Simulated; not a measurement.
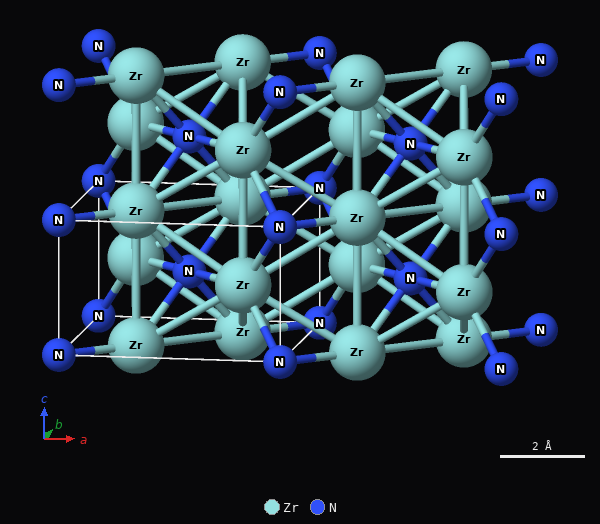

The structure as given in the input (ball-and-stick view of the cell of the calculation, repeated 2 × 1 × 2, seen slightly off an axis). An atom can appear more than once, as a periodic image. Near neighbours in the periodic cell (some may lie outside the picture): Zr has 3 N at 2.25 Å and 11 Zr at 3.10 to 3.27 Å; N has 6 Zr at 2.25 Å.

Run report: Zr$_{2}$N, optical-spectrum calculation

The run: optical-spectrum calculation of Zr$_{2}$N (P4₂/mnm, 6 atoms in the cell). Method and program: DFT PBEsol, scalar-relativistic, plane waves, PAW, no spin polarisation.

The structure derives from a Materials Project entry. It belongs to a series of runs on one base structure; here: independent-particle dielectric function.

**Input file**
```yaml
crystal:
  lattice:
    - [5.3680229076, 0.0, 0.0]
    - [0.0, 5.3680229076, 0.0]
    - [0.0, 0.0, 3.2740679055]
  atoms:
    - { symbol: Zr, position: [0.2959230061, 0.2959230061, 0.0] }
    - { symbol: Zr, position: [0.7040769939, 0.7040769939, 0.0] }
    - { symbol: Zr, position: [0.7959230061, 0.2040769939, 0.5] }
    - { symbol: Zr, position: [0.2040769939, 0.7959230061, 0.5] }
    - { symbol: "N", position: [0.0, 0.0, 0.0] }
    - { symbol: "N", position: [0.5, 0.5, 0.5] }
basis:
  ecutwfc: 420
kpoints:
  mp_grid: { grid: [8, 8, 10] }
hamiltonian:
  xc: pbesol
scf:
  occupations: { method: fermi_dirac, width: 0.15 }
  n_extra_bands: 24
output:
  eigenvalues: true
  optics: { e_range: [0, 14], sigma: 0.1, nscf_kmesh: { grid: [12, 12, 18] } }
checkpoint:
  read: start.run
  write: ck
  compress: false
  write_wavefunctions: false
  write_every: 100000
```

Run as:
```bash
dft run input.yaml --threads 2 --pin off --max-ram 6144MiB --backend cpu --events-out ev --progress --plain --runs-dir out
```

**Log**
```
Warning: checkpoint.read: basis.xc_grid differs: saved 2, current 1 (points along each axis for each point of the dense box; where the key is left out runs that use forces, runs that use the stress, dielectric runs by a finite field, finite-displacement phonons, runs of phonons.displacement_patterns under a GGA or a meta-GGA, phonons by method: dfpt, dielectric runs by the response, runs on support functions, runs on PAW files under a meta-GGA or a hybrid on one, runs at kind: all_electron or under a hybrid on a GGA, runs under a text's formulas of a gradient, and runs on PAW files that evaluate rPW86 or Becke's exchange or LYP's correlation can take a finer level, which can go by the root key accuracy; a number is taken as typed: the saved number, typed, holds this deck to the state's level, where the deck is accepted there); the SCF iterates at this deck's level from the saved density; a trajectory continued from that state goes on on another energy surface; basis.xc_grid: 2, typed and accepted, keeps it on the saved one
scf.n_extra_bands = 24 over 29 filled bands (N_el = 58.0): the run solves 53 bands
Engine: dft, aarch64-unknown-linux-gnu
Pseudopotentials: kind: paw
Pseudopotential: Zr, paw, valence charge 12, recommended cutoff 420 eV (normal), Zr.paw
Pseudopotential: N, paw, valence charge 5, recommended cutoff 420 eV (normal), N.paw
Functional definition: PBEsol
  exchange = pbesol_x
  correlation = pbesol_c
Crystal: 6 atoms, lattice volume = 94.344 Å³
Basis set: ecut = 420 eV, 1859 PW (Γ)
Bands: 53, of which v1, the nominal top of the filled ones, is band 29 counted from 1 (28 counted from 0)
Symmetry: 16 space group operations
Space group: P42/mnm (ITA 136), of the structure as read, at distance tolerance 4.6e-5 Å
k-points: 90 of 640
Non-local potential: Zr, projectors of the file, l = 0: 3, l = 1: 2, l = 2: 2, l = 3: 2
Non-local potential: N, projectors of the file, l = 0: 2, l = 1: 2, l = 2: 1
PAW form: soft (Blöchl's): semilocal exchange-correlation on the pseudo side does not see the compensation charge
PAW frozen core: Zr, regenerated for the run's functional, and the local potential with it (the file was generated under x = pbe(κ = 0.804, μ = 0.2195149727645171), c = pbe(β = 0.06672455060314922))
PAW frozen core: N, regenerated for the run's functional, and the local potential with it (the file was generated under x = pbe(κ = 0.804, μ = 0.2195149727645171), c = pbe(β = 0.06672455060314922))
PAW one-centre angular grid: Zr, 590 points (default); XC on 64 Gauss nodes
PAW one-centre angular grid: N, 110 points (default); XC on 64 Gauss nodes
Initial density: read from a saved state, or passed on in memory by an earlier SCF of this step, an earlier step, the calling program or the single point that the run made first
Initial wavefunctions: pseudopotential atomic-orbital guess
Functional: x = pbesol(κ = 0.804, μ = 0.12345679012345678), c = pbesol(β = 0.046)
iter 1 solved again at ethr=8.84e-8 eV; its pass at ethr=3.10e-3 eV (dr2=5.13e-5 eV) is discarded
SCF iter   1: F=—  HF=-17279.881189 eV  |F-HF|=—  |Δ(HF+E_count)|=         —  Δρ=6.25e-7  dr2=2.19e-10  ethr=8.84e-8  ⟨swp⟩=3.1  Hψ=29110  notcnv=0
eigensolver tolerance schedule: the retry pair's looser diagonalisation over-reported the residual by 234472.53 of it (diagonalisation noise at an unbounded share of the residual, at the tolerance the schedule requests for it); recorded, not acted on — ethr = c·dr2/N_el stays at c = 1.0e-1
preconditioner: auto → Kerker (q_TF=auto, 2.516 Å⁻¹)  [metal: Δε(μ)=0.016 eV  Ē_g=10.848 eV  σ=0.150 eV  W_gap=0.03  n_scr=22 (ndim 8)  ℏωp=19.5 eV  f_vac=0.000  D(μ)=3.04/eV (n_scr^D=22)]
SCF iter   2: F=—  HF=-17279.881189 eV  |F-HF|=—  |Δ(HF+E_count)|=   4.16e-7  Δρ=2.81e-7  dr2=4.05e-11  ethr=1.00e-12  ⟨swp⟩=2.9  Hψ=9521  notcnv=0
SCF iter   3: F=—  HF=-17279.881189 eV  |F-HF|=—  |Δ(HF+E_count)|=  7.28e-12  Δρ=1.92e-7  dr2=1.93e-11  ethr=1.00e-12  ⟨swp⟩=1.0  Hψ=4770  notcnv=0
iter 4 did not close the SCF: its close was put off for the readings that it lacked (scf_convergence_deferred on its scf_iter line)
SCF iter   4: F=-17279.881189 eV  HF=-17279.881189 eV  |F-HF|=3.64e-12  |Δ(HF+E_count)|=    0.00e0  Δρ=4.07e-8  dr2=9.06e-13  ethr=1.00e-12  ⟨swp⟩=1.0  Hψ=4770  notcnv=0
iter 5 did not close the SCF: its close was put off for the readings that it lacked (scf_convergence_deferred on its scf_iter line)
SCF iter   5: F=-17279.881189 eV  HF=-17279.881189 eV  |F-HF|=3.64e-12  |Δ(HF+E_count)|=  3.64e-12  Δρ=9.14e-9  dr2=4.97e-14  ethr=1.00e-12  ⟨swp⟩=1.0  Hψ=4770  notcnv=0
iter 6 did not close the SCF: its close was put off for the readings that it lacked (scf_convergence_deferred on its scf_iter line)
SCF iter   6: F=-17279.881189 eV  HF=-17279.881189 eV  |F-HF|=3.64e-12  |Δ(HF+E_count)|=  7.28e-12  Δρ=2.89e-9  dr2=6.12e-15  ethr=1.00e-12  ⟨swp⟩=1.0  Hψ=4770  notcnv=0
iter 7 did not close the SCF: its close was put off for the readings that it lacked (scf_convergence_deferred on its scf_iter line)
SCF iter   7: F=-17279.881189 eV  HF=-17279.881189 eV  |F-HF|=1.09e-11  |Δ(HF+E_count)|=  3.64e-12  Δρ=7.12e-10  dr2=3.89e-16  ethr=1.00e-12  ⟨swp⟩=1.0  Hψ=4770  notcnv=0
SCF iter   8: F=-17279.881189 eV  HF=-17279.881189 eV  |F-HF|=1.09e-11  |Δ(HF+E_count)|=  1.46e-11  Δρ=3.45e-10  dr2=8.90e-17  ethr=1.00e-12  ⟨swp⟩=1.5  Hψ=10503  notcnv=0
SCF 1 converged in 8 iterations: F = -17279.881189 eV  dr2 = 8.90e-17
  greatest PAW one-centre occupation: 0.996 electrons in one spin orbital (limit 2), on the Zr atom at site 3 (counted from 0), in its partial waves of l = 0
NSCF: frozen V_eff on 280 k-points
Optics k sum: 0 of 280 k-points
Optics k sum: 14 of 280 k-points
Optics k sum: 28 of 280 k-points
Optics k sum: 42 of 280 k-points
Optics k sum: 56 of 280 k-points
Optics k sum: 70 of 280 k-points
Optics k sum: 84 of 280 k-points
Optics k sum: 98 of 280 k-points
Optics k sum: 112 of 280 k-points
Optics k sum: 126 of 280 k-points
Optics k sum: 140 of 280 k-points
Optics k sum: 154 of 280 k-points
Optics k sum: 168 of 280 k-points
Optics k sum: 182 of 280 k-points
Optics k sum: 196 of 280 k-points
Optics k sum: 210 of 280 k-points
Optics k sum: 224 of 280 k-points
Optics k sum: 238 of 280 k-points
Optics k sum: 252 of 280 k-points
Optics k sum: 266 of 280 k-points
Optics k sum: 280 of 280 k-points
Optics k sum: 0 of 280 k-points
Optics k sum: 14 of 280 k-points
Optics k sum: 28 of 280 k-points
Optics k sum: 42 of 280 k-points
Optics k sum: 56 of 280 k-points
Optics k sum: 70 of 280 k-points
Optics k sum: 84 of 280 k-points
Optics k sum: 98 of 280 k-points
Optics k sum: 112 of 280 k-points
Optics k sum: 126 of 280 k-points
Optics k sum: 140 of 280 k-points
Optics k sum: 154 of 280 k-points
Optics k sum: 168 of 280 k-points
Optics k sum: 182 of 280 k-points
Optics k sum: 196 of 280 k-points
Optics k sum: 210 of 280 k-points
Optics k sum: 224 of 280 k-points
Optics k sum: 238 of 280 k-points
Optics k sum: 252 of 280 k-points
Optics k sum: 266 of 280 k-points
Optics k sum: 280 of 280 k-points
SCF converged after 8 iterations
Free energy (F): -17279.881189 eV
Harris-Foulkes:  -17279.881189 eV  (|F-HF|=1.09e-11)
Internal energy: -17279.651636 eV  (E = F + TS)
E sigma→0 (E₀):  -17279.766413 eV
Entropy (-TS):   -0.229553 eV (-38.259 meV/atom)
Fermi energy:    15.281314 eV
--- Per-component energies (eV) ---
  E_band       = -265.861065
  E_kinetic    = 1602.663275
  E_local      = -2692.852909  (includes V_loc(G=0)·N_el)
  E_nonlocal   = 413.327979
  E_hartree    = 847.207059
  E_xc         = -766.212714
  E_vxc        = -920.495019  (∫ρ·V_xc dr)
  E_paw        = -11844.062867  (= ΣΔE_a)
  E_vpaw       = -362.918778  (= ΣTr[D̂ρ^β])
  E_aug_tail   = 0.000270  (compensation charges beyond the density's cutoff)
  E_ewald      = -4840.440808
  E_core_change = 0.719079  (= ΣΔE_core)
  E_smearing   = -0.229553  (= −TS)
  E_closure    = 0.000000  (closes the sum)
  Σ components = -17279.881189   (vs F -17279.881189, Δ=0.00e0)
--- Band table (eV; the first three rows and the last of 90) ---
  k-point 0: bands = ["-33.2703", "-33.1133", "-33.1133", "-33.0473", "-12.2998", "-11.6485", "-11.5612", "-11.5612", "-11.2999", "-11.1008", "-11.0082", "-11.0082", "-10.8645", "-10.8526", "-10.8526", "-10.8143", "-0.0756", "1.5872", "9.3046", "9.3046", "10.0171", "11.1164", "11.1164", "11.4052", "11.9723", "13.2485", "15.6185", "15.8063", "16.0038", "16.2933", "16.2933", "16.5577", "16.6506", "16.6506", "17.5953", "18.1962", "18.1962", "18.2384", "20.4195", "20.4195", "20.8403", "21.1869", "21.2945", "21.2945", "21.4612", "22.0179", "24.1795", "24.1795", "24.7909", "25.7911", "26.7292", "26.7292", "27.3401"]
  k-point 1: bands = ["-33.2610", "-33.1095", "-33.1095", "-33.0488", "-12.2687", "-11.6248", "-11.5396", "-11.5396", "-11.3377", "-11.1217", "-11.0591", "-11.0591", "-10.9322", "-10.8626", "-10.8626", "-10.8308", "-0.0089", "1.5652", "9.4615", "9.4615", "9.8697", "11.1235", "11.1235", "11.6362", "11.8433", "13.4023", "15.4459", "15.5051", "15.5051", "15.5127", "16.2073", "16.7799", "17.3472", "17.3472", "17.7377", "18.0884", "18.0884", "18.5571", "20.6324", "20.6324", "20.8296", "20.8987", "21.2187", "21.2187", "21.5668", "21.7944", "24.5099", "24.5099", "24.9462", "26.1881", "26.4310", "26.6138", "26.6138"]
  k-point 2: bands = ["-33.2352", "-33.0995", "-33.0995", "-33.0542", "-12.1814", "-11.5567", "-11.4783", "-11.4783", "-11.4287", "-11.2032", "-11.1867", "-11.1867", "-11.0899", "-10.8971", "-10.8971", "-10.8798", "0.1665", "1.4886", "9.6499", "9.8581", "9.8581", "11.1320", "11.1320", "11.5104", "12.1556", "13.8078", "14.7125", "14.7125", "15.0215", "15.0367", "16.5477", "17.3990", "17.8440", "17.8440", "17.9693", "17.9693", "18.0096", "19.4339", "20.4874", "20.5188", "21.0072", "21.0072", "21.1666", "21.1666", "21.2296", "22.0906", "24.2183", "25.3514", "25.3514", "26.3811", "26.3811", "27.0347", "27.0357"]
  k-point 89: bands = ["-33.1133", "-33.1133", "-33.0774", "-33.0774", "-12.0848", "-12.0848", "-11.7665", "-11.7665", "-11.1504", "-11.1504", "-11.1246", "-11.1246", "-11.1094", "-11.1094", "-10.9564", "-10.9564", "0.8021", "0.8021", "10.3088", "10.3088", "10.4256", "10.4256", "10.6810", "10.6810", "13.7107", "13.7107", "14.3109", "14.3109", "15.0224", "15.0224", "16.4445", "16.4445", "17.9508", "17.9508", "19.2044", "19.2044", "20.1004", "20.1004", "20.9482", "20.9482", "20.9660", "20.9660", "22.1088", "22.1088", "22.6749", "22.6749", "23.2917", "23.2917", "26.2738", "26.2738", "26.3563", "26.3563", "27.8037"]
```

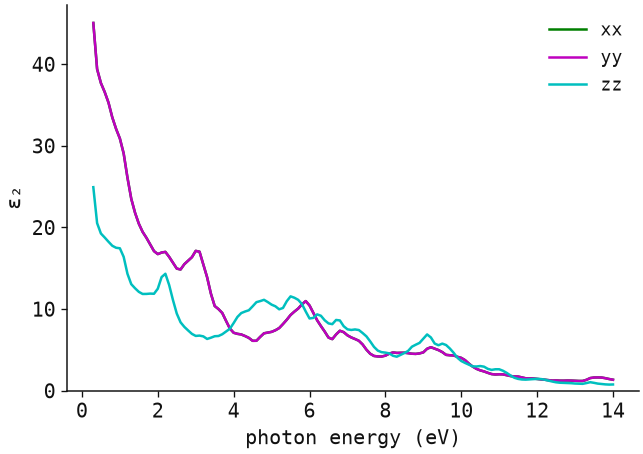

Imaginary part of the dielectric function from interband transitions of independent particles. Its largest value, about 38 on average over the axes, is at 0.3 eV.

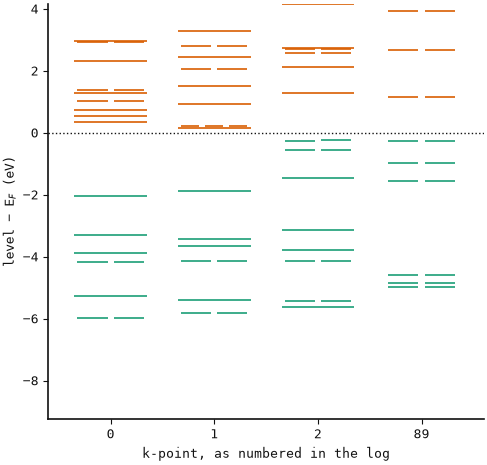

Kohn–Sham levels near the Fermi level (dotted) at the few k-points that the log prints; levels within 0.02 eV of each other stand side by side. The system is metallic on the full mesh.

**Results in brief**

- outcome: converged
- space group (tolerance 0.01 Å): P4₂/mnm (136)
- electrons treated: 58
- free energy: −17279.8812 eV
- Fermi energy: 15.281 eV
- gap on the k-point mesh: none (metallic)
- hardware: 2 threads of Arm Neoverse V2, 24 GiB of memory available, shared host
- wall time: 4.3 min (CPU time 7.2 min)
- peak memory: 4.2 GiB

Results for this metal are sensitive to the k-point mesh. The program warns: the optical spectrum is taken on partly filled bands.
